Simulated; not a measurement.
# Field-gradient calculation, with input and output: Al23PbN24 (part 1 of 3)

The run: field-gradient calculation of Al23PbN24 (defect cell, 48 atoms in the cell). Method and program: DFT, PBE, plane waves, PAW, spin-polarised.

Some settings of this run were made unusual or wrong on purpose. Figures and captions count atoms from 1; the log counts them from 0 in places.

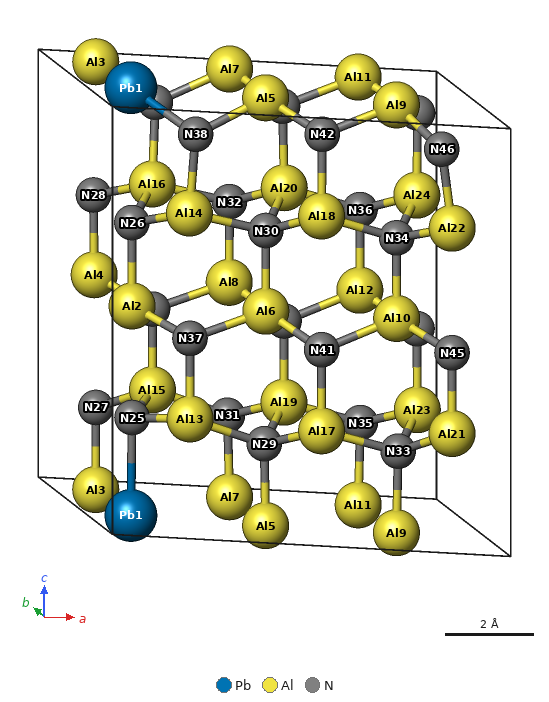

Fig. 1: The structure (ball-and-stick view of the cell of the calculation, seen slightly off an axis; atoms are numbered from 1 in the order of the input). An atom can appear more than once, as a periodic image. Near neighbours in the periodic cell (some may lie outside the picture): Pb has 4 N at 2.18 to 2.28 Å; Al has 4 N at 1.84 to 1.94 Å; N has 3 Al at 1.84 to 1.87 Å and 1 Pb at 2.18 to 2.28 Å; N has 4 Al at 1.84 to 1.94 Å.

### Input
```yaml
crystal:
  lattice:
    - [9.339, 0.0, 0.0]
    - [-3.113, 5.391874164, 0.0]
    - [0.0, 0.0, 9.962]
  atoms:
    - { symbol: Pb, position: [0.108446611, 0.3337258329, 0.0051273298], spin: 1.0 }
    - { symbol: Al, position: [0.1112263172, 0.3333570216, 0.4951844056] }
    - { symbol: Al, position: [0.1133409961, 0.8352275848, -0.0011551974] }
    - { symbol: Al, position: [0.108742056, 0.8313127228, 0.5012056285] }
    - { symbol: Al, position: [0.4460802985, 0.3301868363, -0.0005583066] }
    - { symbol: Al, position: [0.4473444403, 0.3342036419, 0.5001475271] }
    - { symbol: Al, position: [0.4511294052, 0.8438296675, -0.0017526812] }
    - { symbol: Al, position: [0.4490478338, 0.8378223417, 0.5001651209] }
    - { symbol: Al, position: [0.7755007947, 0.3344830091, -0.000769036] }
    - { symbol: Al, position: [0.776350337, 0.3359277643, 0.4999249459] }
    - { symbol: Al, position: [0.7704243026, 0.8236162912, -0.0014658664] }
    - { symbol: Al, position: [0.7751762456, 0.827067643, 0.5000477881] }
    - { symbol: Al, position: [0.2254300148, 0.1629522467, 0.259758096] }
    - { symbol: Al, position: [0.2238704227, 0.1639835315, 0.7409008489] }
    - { symbol: Al, position: [0.2260013404, 0.6748585221, 0.2594540537] }
    - { symbol: Al, position: [0.2251672323, 0.6735328649, 0.7405260414] }
    - { symbol: Al, position: [0.5564518022, 0.1675250439, 0.2484388723] }
    - { symbol: Al, position: [0.5566412413, 0.1685999561, 0.7505568873] }
    - { symbol: Al, position: [0.5544820171, 0.6654362547, 0.2484993128] }
    - { symbol: Al, position: [0.555260748, 0.6654621031, 0.7498968237] }
    - { symbol: Al, position: [0.8830170666, 0.1613474056, 0.2597881028] }
    - { symbol: Al, position: [0.8834826944, 0.1622613045, 0.7397182973] }
    - { symbol: Al, position: [0.8898162459, 0.6673585396, 0.2480406432] }
    - { symbol: Al, position: [0.8883968376, 0.6660421616, 0.7497335962] }
    - { symbol: "N", position: [0.1110457192, 0.3327786881, 0.2344057388] }
    - { symbol: "N", position: [0.1107357727, 0.3335980937, 0.6899959708] }
    - { symbol: "N", position: [0.1134472804, 0.8347460808, 0.1907436873] }
    - { symbol: "N", position: [0.106665619, 0.8300168008, 0.6877667663] }
    - { symbol: "N", position: [0.4429164958, 0.3316061724, 0.1905055372] }
    - { symbol: "N", position: [0.4473855976, 0.3352545986, 0.6885573834] }
    - { symbol: "N", position: [0.4437672532, 0.8332025805, 0.1898308514] }
    - { symbol: "N", position: [0.4496637492, 0.8375534342, 0.6888603126] }
    - { symbol: "N", position: [0.7795919519, 0.3328393296, 0.1902500041] }
    - { symbol: "N", position: [0.776463755, 0.3371074668, 0.6882289839] }
    - { symbol: "N", position: [0.7778804351, 0.8342817164, 0.1897982378] }
    - { symbol: "N", position: [0.7755944219, 0.8262983132, 0.6886624834] }
    - { symbol: "N", position: [0.2250873166, 0.1633204255, 0.448024567] }
    - { symbol: "N", position: [0.2363772402, 0.1479491029, 0.9278280055] }
    - { symbol: "N", position: [0.2260931734, 0.6747012035, 0.4480667083] }
    - { symbol: "N", position: [0.2404827116, 0.7135206826, 0.9270019679] }
    - { symbol: "N", position: [0.5567615274, 0.1681990254, 0.4379776458] }
    - { symbol: "N", position: [0.5594462018, 0.1742357115, 0.9408420527] }
    - { symbol: "N", position: [0.5547609064, 0.6651834855, 0.438283037] }
    - { symbol: "N", position: [0.5498437158, 0.6591667301, 0.9410277218] }
    - { symbol: "N", position: [0.882992778, 0.1615249578, 0.4486002689] }
    - { symbol: "N", position: [0.8525888752, 0.1376248183, 0.9260509558] }
    - { symbol: "N", position: [0.8890212481, 0.6668273199, 0.4375715952] }
    - { symbol: "N", position: [0.8905589531, 0.6683429702, 0.9417520572] }
magnetization:
  spin_polarized: true
  initial_magnetization: 7
kpoints:
  mp_grid: { grid: [3, 4, 2] }
scf:
  occupations: { method: fermi_dirac, width: 0.01 }
  max_iter: 60
hamiltonian:
  xc: pbe
  pseudopotentials: { kind: paw }
output:
  forces: true
  stress: true
  populations: true
  efg:
    quadrupole_moments_barn: { Al: 0.1466, "N": 0.02044 }
    contact_densities: true
```

Machine: 4 threads of Intel Xeon (Granite Rapids), 32 GiB of memory available, shared host.

Command:
```bash
dft run input.yaml --threads 4 --pin off --max-ram 10240MiB --backend cpu --events-out ev --progress --plain --runs-dir out
```

### Output
```
Pb: output.efg is read without spin–orbit coupling, which moves field gradients at and beside such atoms by some per cent and up to a factor of two; PAW files take it under magnetization.noncollinear and magnetization.spin_orbit
Engine: dft, x86_64-unknown-linux-gnu
Pseudopotentials: kind: paw
Pseudopotential: Pb, paw, valence charge 14, recommended cutoff 420 eV (normal), Pb.paw
Pseudopotential: Al, paw, valence charge 3, recommended cutoff 420 eV (normal), Al.paw
Pseudopotential: N, paw, valence charge 5, recommended cutoff 420 eV (normal), N.paw
Functional definition: PBE
  parameter kappa = 0.804
  parameter beta = 0.06672455060314922
  exchange = pbe_x(kappa = kappa, mu = beta*pi^2/3)
  correlation = pbe_c(beta = beta)
Crystal: 48 atoms, lattice volume = 501.634 Å³
Basis set: ecut = 420 eV, 9817 PW (Γ), exchange–correlation on 128×90×144 points (8 copies of the dense FFT grid, shifted against one another)
Bands: 153, of which v1, the nominal top of the filled ones, is band 102 counted from 1 (101 counted from 0)
Symmetry: 1 space group operations
Space group: P1 (ITA 1), of the structure as read, at distance tolerance 7.9e-5 Å
Magnetic group: BNS 1.1 (UNI 1), of the structure as read, at distance tolerance 7.9e-5 Å
k-points: 14 of 24 (time reversal used)
Non-local potential: Pb, projectors of the file, l = 0: 2, l = 1: 2, l = 2: 2, l = 3: 2
Non-local potential: Al, projectors of the file, l = 0: 2, l = 1: 2, l = 2: 1
Non-local potential: N, projectors of the file, l = 0: 2, l = 1: 2, l = 2: 1
PAW form: soft (Blöchl's): semilocal exchange-correlation on the pseudo side does not see the compensation charge
PAW one-centre angular grid: Pb, 590 points (default); XC on 64 Gauss nodes
PAW one-centre angular grid: Al, 110 points (default); XC on 64 Gauss nodes
PAW one-centre angular grid: N, 110 points (default); XC on 64 Gauss nodes
Initial density: superposition of atomic densities (chi_scale 0.1, normalization cell, long waves kept (reshape's long-wave potential 0.06 eV rms))
Starting moments: Σ|m| = 7 μB on 48 of 48 sites
Initial wavefunctions: pseudopotential atomic-orbital guess
Functional: x = pbe(κ = 0.804, μ = 0.2195149727645171), c = pbe(β = 0.06672455060314922)
SCF iter   1: F=—  HF=-33578.851554 eV  |F-HF|=—  |Δ(HF+E_count)|=         —  Δρ=7.64e-2 (↑6.62e-2 ↓7.64e-2)  dr2=1.22e2  dr2_m=7.24e-1  M=0.500 μB ∫|m|=0.672 μB  β_m=0.30  ethr=3.10e-3  ⟨swp⟩=6.6  Hψ=20110  notcnv=0  defer=640
preconditioner: auto → Resta (q_TF=auto, 2.346 Å⁻¹)  ε∞=3.6  [insulator: Δε(μ)=0.116 eV  Ē_g=14.759 eV  σ=0.010 eV  W_gap=0.99  n_scr=102 (ndim 8)  ℏωp=23.6 eV  f_vac=0.000  D(μ)=0.05/eV (n_scr^D=0)  ε∞_Penn≈3.6]
spin=Collinear: Resta preconditioning applied to the charge; magnetization (m = ρ↑ − ρ↓) channel mixes plain (no charge-response kernel on spin).
SCF iter   2: F=—  HF=-33551.011368 eV  |F-HF|=—  |Δ(HF+E_count)|=    2.78e1  Δρ=3.73e-2 (↑3.12e-2 ↓3.73e-2)  dr2=2.81e1  dr2_m=3.59e-1  M=0.500 μB ∫|m|=0.609 μB  β_m=0.30  ethr=3.10e-3  ⟨swp⟩=3.0  Hψ=8074  notcnv=0  defer=1273
SCF iter   3: F=—  HF=-33543.839719 eV  |F-HF|=—  |Δ(HF+E_count)|=    7.17e0  Δρ=1.83e-2 (↑1.83e-2 ↓1.80e-2)  dr2=2.93e0  dr2_m=1.79e-1  M=0.500 μB ∫|m|=0.590 μB  β_m=0.30  ethr=3.10e-3  ⟨swp⟩=3.7  Hψ=7238  notcnv=0  defer=1279
SCF iter   4: F=—  HF=-33543.497552 eV  |F-HF|=—  |Δ(HF+E_count)|=   3.42e-1  Δρ=5.32e-3 (↑5.32e-3 ↓4.67e-3)  dr2=7.75e-2  dr2_m=8.93e-2  M=0.500 μB ∫|m|=0.572 μB  β_m=0.30  ethr=1.44e-3  ⟨swp⟩=2.4  Hψ=5103  notcnv=0  defer=1284
SCF iter   5: F=—  HF=-33543.549716 eV  |F-HF|=—  |Δ(HF+E_count)|=   5.22e-2  Δρ=3.55e-3 (↑3.55e-3 ↓3.20e-3)  dr2=1.85e-2  dr2_m=4.47e-2  M=0.500 μB ∫|m|=0.569 μB  β_m=0.30  ethr=3.82e-5  ⟨swp⟩=3.1  Hψ=4729  notcnv=0  defer=1284
SCF iter   6: F=—  HF=-33543.569864 eV  |F-HF|=—  |Δ(HF+E_count)|=   2.01e-2  Δρ=2.27e-3 (↑2.27e-3 ↓2.24e-3)  dr2=2.83e-3  dr2_m=2.25e-2  M=0.500 μB ∫|m|=0.567 μB  β_m=0.30  ethr=9.14e-6  ⟨swp⟩=4.4  Hψ=6242  notcnv=0  defer=1284
SCF iter   7: F=—  HF=-33543.576994 eV  |F-HF|=—  |Δ(HF+E_count)|=   7.13e-3  Δρ=1.64e-3 (↑1.52e-3 ↓1.64e-3)  dr2=7.58e-4  dr2_m=1.14e-2  M=0.500 μB ∫|m|=0.566 μB  β_m=0.30  ethr=1.39e-6  ⟨swp⟩=2.0  Hψ=5581  notcnv=0  defer=1284
SCF iter   8: F=—  HF=-33543.580074 eV  |F-HF|=—  |Δ(HF+E_count)|=   3.08e-3  Δρ=1.14e-3 (↑1.11e-3 ↓1.14e-3)  dr2=1.49e-4  dr2_m=5.78e-3  M=0.500 μB ∫|m|=0.566 μB  β_m=0.30  ethr=3.73e-7  ⟨swp⟩=2.0  Hψ=5651  notcnv=0  defer=1284
SCF iter   9: F=—  HF=-33543.581533 eV  |F-HF|=—  |Δ(HF+E_count)|=   1.46e-3  Δρ=8.02e-4 (↑8.01e-4 ↓8.02e-4)  dr2=8.72e-6  dr2_m=2.95e-3  M=0.500 μB ∫|m|=0.566 μB  β_m=0.30  ethr=7.36e-8  ⟨swp⟩=2.0  Hψ=5847  notcnv=0  defer=1284
SCF iter  10: F=—  HF=-33543.582295 eV  |F-HF|=—  |Δ(HF+E_count)|=   7.62e-4  Δρ=5.75e-4 (↑5.73e-4 ↓5.75e-4)  dr2=2.22e-6  dr2_m=1.51e-3  M=0.500 μB ∫|m|=0.566 μB  β_m=0.30  ethr=4.30e-9  ⟨swp⟩=2.9  Hψ=7425  notcnv=0  defer=1284
SCF iter  11: F=—  HF=-33543.582688 eV  |F-HF|=—  |Δ(HF+E_count)|=   3.93e-4  Δρ=4.12e-4 (↑4.12e-4 ↓4.12e-4)  dr2=2.77e-7  dr2_m=7.81e-4  M=0.500 μB ∫|m|=0.567 μB  β_m=0.30  ethr=1.09e-9  ⟨swp⟩=3.0  Hψ=7876  notcnv=0  defer=1284
SCF iter  12: F=—  HF=-33543.582894 eV  |F-HF|=—  |Δ(HF+E_count)|=   2.06e-4  Δρ=2.97e-4 (↑2.97e-4 ↓2.97e-4)  dr2=7.96e-8  dr2_m=4.06e-4  M=0.500 μB ∫|m|=0.567 μB  β_m=0.30  ethr=1.36e-10  ⟨swp⟩=3.8  Hψ=9136  notcnv=0  defer=1284
SCF iter  13: F=—  HF=-33543.583002 eV  |F-HF|=—  |Δ(HF+E_count)|=   1.09e-4  Δρ=2.15e-4 (↑2.15e-4 ↓2.15e-4)  dr2=8.57e-9  dr2_m=2.13e-4  M=0.500 μB ∫|m|=0.568 μB  β_m=0.30  ethr=3.92e-11  ⟨swp⟩=4.0  Hψ=10231  notcnv=0  defer=1284
SCF iter  14: F=—  HF=-33543.583060 eV  |F-HF|=—  |Δ(HF+E_count)|=   5.81e-5  Δρ=1.57e-4 (↑1.57e-4 ↓1.57e-4)  dr2=1.09e-8  dr2_m=1.13e-4  M=0.500 μB ∫|m|=0.568 μB  β_m=0.30  ethr=4.22e-12  ⟨swp⟩=4.9  Hψ=10820  notcnv=0  defer=1284
SCF iter  15: F=—  HF=-33543.583092 eV  |F-HF|=—  |Δ(HF+E_count)|=   3.14e-5  Δρ=1.15e-4 (↑1.15e-4 ↓1.15e-4)  dr2=6.73e-9  dr2_m=6.03e-5  M=0.500 μB ∫|m|=0.569 μB  β_m=0.30  ethr=4.22e-12  ⟨swp⟩=4.5  Hψ=10741  notcnv=0  defer=1284
Mixer restart at iter 15: flushing history
spin-set hold released at iteration 15 (site moments contracting): the magnetisation degrees of freedom join the quasi-Newton model from the next iteration; the mixer history was flushed
SCF iter  16: F=—  HF=-33543.581886 eV  |F-HF|=—  |Δ(HF+E_count)|=   1.21e-3  Δρ=8.51e-5 (↑8.51e-5 ↓8.37e-5)  dr2=4.32e-7  dr2_m=3.26e-5  M=0.500 μB ∫|m|=0.569 μB  β_m=0.65  ethr=3.31e-12  ⟨swp⟩=4.5  Hψ=10831  notcnv=0  defer=1284
SCF iter  17: F=—  HF=-33543.581908 eV  |F-HF|=—  |Δ(HF+E_count)|=   2.20e-5  Δρ=1.49e-5 (↑1.06e-5 ↓1.49e-5)  dr2=1.50e-6  dr2_m=4.09e-7  M=0.500 μB ∫|m|=0.571 μB  β_m=0.61  ethr=3.31e-12  ⟨swp⟩=5.1  Hψ=13355  notcnv=0  defer=1284
SCF iter  18: F=—  HF=-33543.581908 eV  |F-HF|=—  |Δ(HF+E_count)|=  6.04e-10  Δρ=7.05e-6 (↑7.05e-6 ↓6.87e-6)  dr2=1.69e-7  dr2_m=1.64e-7  M=0.500 μB ∫|m|=0.571 μB  β_m=0.80  ethr=3.31e-12  ⟨swp⟩=3.5  Hψ=9086  notcnv=0  defer=1284
SCF iter  19: F=—  HF=-33543.581908 eV  |F-HF|=—  |Δ(HF+E_count)|=   1.71e-7  Δρ=3.20e-6 (↑1.68e-6 ↓3.20e-6)  dr2=5.47e-8  dr2_m=1.62e-8  M=0.500 μB ∫|m|=0.571 μB  β_m=0.82  ethr=3.31e-12  ⟨swp⟩=21.0  Hψ=34297  notcnv=0
SCF iter  20: F=—  HF=-33543.581908 eV  |F-HF|=—  |Δ(HF+E_count)|=   3.95e-9  Δρ=7.78e-7 (↑7.78e-7 ↓5.40e-7)  dr2=6.86e-9  dr2_m=2.11e-10  M=0.500 μB ∫|m|=0.571 μB  β_m=0.74  ethr=3.31e-12  ⟨swp⟩=4.0  Hψ=10961  notcnv=0
SCF iter  21: F=-33543.581908 eV  HF=-33543.581908 eV  |F-HF|=4.00e-10  |Δ(HF+E_count)|=  8.44e-10  Δρ=2.96e-7 (↑2.96e-7 ↓2.90e-7)  dr2=1.10e-9  dr2_m=3.53e-11  M=0.500 μB ∫|m|=0.571 μB  ethr=3.31e-12  ⟨swp⟩=3.0  Hψ=7971  notcnv=0
SCF 1 converged in 21 iterations: F = -33543.581908 eV  dr2 = 1.10e-9
  greatest PAW one-centre occupation: 0.981 electrons in one spin orbital (limit 2), on the Pb atom at site 0 (counted from 0), in its partial waves of l = 2
```

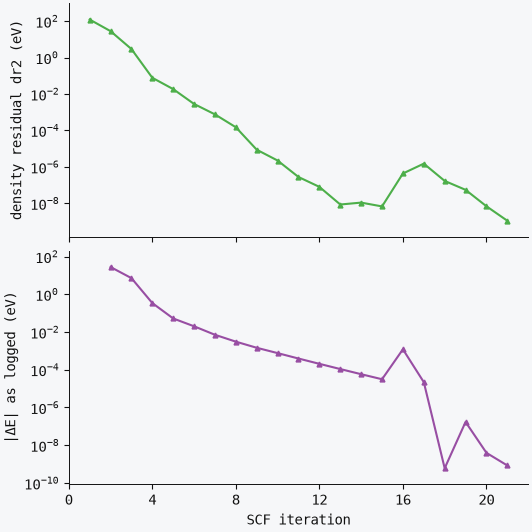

Fig. 2: Convergence of the self-consistent field: density residual dr2 and size of the energy change against the SCF iteration. The residual falls unevenly and jumps up by a factor of two or more 2 times on the way down.

```
SCF converged after 21 iterations
Magnetization: 0.4999 μB (101.7499 up, 101.2501 down)
Absolute magnetization: 0.5513 μB (∫|ρ↑−ρ↓|, with the PAW one-centre terms)
Spin contamination: 0.0008 ħ² per cell (⟨S²⟩ above its minimum at these occupations)
```

Timing: the run behind this (48 atoms in its input) took 93 s (wall time) on 4 threads of Intel Xeon 6975P-C (Granite Rapids). The machine was shared, so the time is rough. The program was a development build.
